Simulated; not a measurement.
**AlH₃ (triplet): trial inputs and their diagnosis at distance Al1–H3 = 3.981 Å**

2 inputs are run for AlH₃ (triplet) as typed; the log has to tell whether the result can be used and what must change.

Computed with an electronic-structure code, Gaussian basis. Level: the settings change from run to run.

14 further runs of the same task are left out: 1 for a mislabelled method, 8 that didn't finish, 5 set aside as unsound or not needed.

### 1 The system

The geometry derives from a PBE0/def2-TZVP stationary point (not a proven minimum). One bond is set to the value named and the two fragments are kept rigid.

4 atoms, charge 0, spin multiplicity 3.

Atoms are counted from 1 here; the program's logs count them from 0.

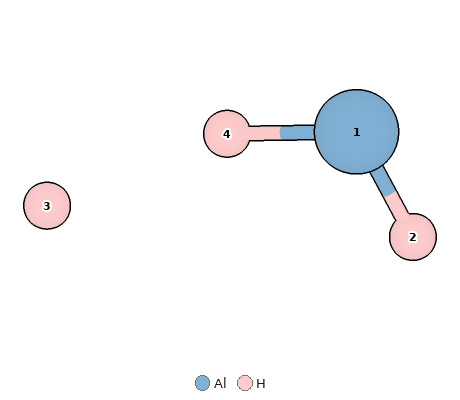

The geometry (aluminium light blue, hydrogen pink); atoms are numbered from 1 in the order of the file.

### 2 Attempt 1

Input file in.yaml:

```yaml
crystal:
  periodic: [false, false, false]
  atoms:
    - {symbol: Al, position_ang: [-0.016394, 0.089386, -0.163939]}
    - {symbol: H, position_ang: [-0.016394, -1.357436, -0.822288]}
    - {symbol: H, position_ang: [0.892292, -0.740531, 3.622073]}
    - {symbol: H, position_ang: [-0.437044, -0.294800, 1.588685]}
basis:
  gaussian: {orbitals: def2-mTZVP}
magnetization: {spin_polarized: false, initial_magnetization: 2}
correlation: {method: fic_mrcisd_q, electrons: all, active_space: {window: {electrons: 4, orbitals: 4}, places: [1, 2]}}
```

Launch:

```sh
> dft run in.yaml --threads 1 --pin off --events-out ev --progress --plain --max-ram 2393MiB
```

Standard output:

```text
Error: invalid value for `correlation.active_space`: name one of window, places and ras
```

Wall time 0.03 s (1 thread of Arm Neoverse V2, shared host).

What is wrong: The run was refused. The active space is defined twice. Cure: keep one definition.

### 3 Attempt 2

Input file in.yaml:

```yaml
crystal:
  periodic: [false, false, false]
  atoms:
    - {symbol: Al, position_ang: [-0.030980, 0.168913, -0.309796]}
    - {symbol: H, position_ang: [-0.030980, -2.565147, -1.553878]}
    - {symbol: H, position_ang: [1.686164, -1.399381, 6.844631]}
    - {symbol: H, position_ang: [-0.825882, -0.557084, 3.002138]}
basis:
  gaussian: {orbitals: cc-pVDZ}
magnetization: {spin_polarized: false, initial_magnetization: 2}
hamiltonian: {xc: {name: r2SCAN}}
correlation: {method: ccsdt_q_b, electrons: outside_noble_gas}
output: {forces: true}
```

Same command.

Standard output (excerpt; [...] marks lines left out):

```text
Functional definition: r2SCAN
  name "r2SCAN"
  cite "Furness, Kaplan, Ning, Perdew & Sun, J. Phys. Chem. Lett. 11, 8208 (2020) doi:10.1021/acs.jpclett.0c02405"
  cite "Furness, Kaplan, Ning, Perdew & Sun, J. Phys. Chem. Lett. 11, 9248 (2020) doi:10.1021/acs.jpclett.0c03077"
  parent r2scan
[...]
534 factors; integrals over basis functions are off by at most 1.5e-7 eV
[...]
mean field -6635.63381389 eV, -243.8550448661 hartree, gradient 8.9e-6 eV, S^2 2.000000; 5 other end points of the search recorded, 0 dependent functions left out
unrestricted determinant -6622.70842526 eV, -243.3800455952 hartree, S^2 2.7693
5 core orbitals not correlated: weight in the atoms' cores, before any rotation towards them, 1.000 or more for the frozen orbitals, at most 0.000 for the correlated occupied ones
reference -6621.77065982 eV, -243.3455833510 hartree; 4, 2 occupied and 24, 26 virtual orbitals, 534 factors
second order -1.77310780 eV of doubles, -0.21225403 eV of singles
cycle   1  -2.30805643 eV  change   -3.3e-1 eV  update   1.1e-1
[...]
cycle  37  -2.80167421 eV  change   -1.3e-8 eV  update   1.8e-7
perturbative correction -0.00295207 eV, -0.0001084866 hartree
[...]
Total energy: -6624.57528610 eV, -243.4486514657 hartree
Atom 0 at    -0.030980     0.168913    -0.309796 Å, force    -0.003352    -1.142865    -0.504636 eV/Å
Atom 1 at    -0.030980    -2.565147    -1.553878 Å, force     0.001018     1.137221     0.512800 eV/Å
Atom 2 at     1.686164    -1.399381     6.844631 Å, force     0.000034    -0.000008     0.000041 eV/Å
Atom 3 at    -0.825882    -0.557084     3.002138 Å, force     0.002300     0.005652    -0.008205 eV/Å
Dipole moment:    -0.000372     0.516249     0.236945 e Å
```

It took 24 s on 1 thread of Arm Neoverse V2, shared host; peak memory 0.32 GiB.

**Diagnosis.** The run converged, which proves nothing about the input. The coordinates are scaled by the bohr-ångström factor. The shortest distance is 3.00 Å, against 1.59 Å in the geometry of step 1. Its energy belongs to another geometry. Cure: restore the coordinates in ångström.

### 4 Summary

```csv
attempt,level,ended,cause,time
1,"MRCISD+Q(4,4)/def2-mTZVP",refused,the active space is defined twice,0.03 s
2,CCSDT(Q)/B/cc-pVDZ,converged,the coordinates are scaled by the bohr-ångström factor,24 s
```

1 refused, 1 converged. The input that converges on a wrong geometry or spin is the dangerous one: no error points at it, so geometry and ⟨S²⟩ have to be checked.
